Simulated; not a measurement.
# Zr (P6_3/mmc, 2 atoms in the cell): free strain along c against strain, fitted and tested on a withheld row

System: Zr (P6_3/mmc, 2 atoms in the cell), 2 Zr in the cell. From the study “Zr (P6_3/mmc, 2 atoms in the cell): modes against biaxial strain in the (0001) plane, that of a and b”.

Method: DFT PBEsol, scalar-relativistic, plane waves, PAW; PAW set soft_1. Settings shared by all rows: cutoff 420 eV, 15×15×8 k-mesh. The PAW files were made for PBE; the program adapts parts of them to the functional of the run, but their partial waves stay those of PBE, an approximation that was not tested in this session. Only the zone centre was solved, so an instability at another wavevector cannot show here.

Stress is positive in compression; energies are extrapolated to zero smearing, and E0 is that at rest; the edges not held and the atoms are relaxed in each cell; all runs use 15×15×8 k points and Methfessel-Paxton smearing of 0.2 eV.

The table, with one value held back:

```
strain (%)  free strain along c (%)
        -4                    4.123
        -3                    2.885
        -2                    1.825
        -1                    0.866
         0                    0.000
         1                   -0.794
         2                   -1.546
         3                        ?
         4                   -3.032
```

Fit the rows given and predict the free strain along c at strain = 3 %.

**Law.** A free edge answers a strain in proportion at first, so a cubic holds the ratio and its change. In symbols, y = c0 + c1 x + c2 x² + c3 x³, both in %, with free strain along c in %.

**Fit.** Least squares on 8 rows gives c0 = 0.0012249, c1 = -0.8235, c2 = 0.033879 and c3 = -0.0044019.

```
strain (%)  computed      fit  computed − fit
        -4     4.123   4.1190          0.0040
        -3     2.885   2.8955         -0.0105
        -2     1.825   1.8190          0.0060
        -1     0.866   0.8630          0.0030
         0     0.000   0.0012         -0.0012
         1    -0.794  -0.7928         -0.0012
         2    -1.546  -1.5455         -0.0005
         4    -3.032  -3.0324          0.0004
```

At zero strain the ratio is −c1 = 0.824, the biaxial relaxation ratio of this plane.

**Prediction.** At strain = 3 % the law predicts -2.2832 %. The computed value is -2.276 %, 0.0072 above the prediction (0.3 % of it). The row lies between fitted rows, so this is an interpolation. The miss is 1.5 times the rms residual of the fit, 0.0047.

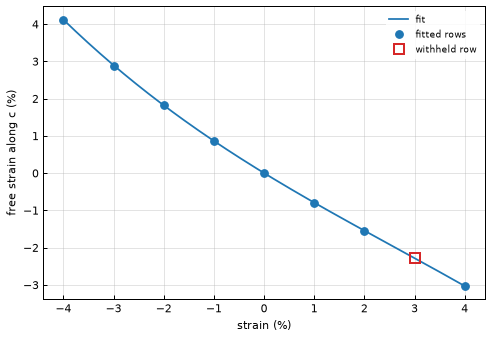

The rows, the fitted law and the withheld row.

Measured cost of this study's runs, whether or not they are used above (PBEsol, Zr, 2 atoms, k-mesh 15×15×8, cutoff 420 eV), all on 4 threads of Arm Neoverse V1, shared host:

| run | runs | wall time |
| --- | --- | --- |
| cell relaxation | 10 | 5.3 to 8 s each |
| DFPT phonons | 9 | 18 to 19 s each |

[Logs are printed without paths, hosts, clocks, repeated set-up lines and the standing remarks that a program may print on its own settings, such as how far it seeks lower states.]

[Hosts, paths, dates, database ids (printed as entryN), source tags and the programs' standing remarks are cut or masked in the printed files.]
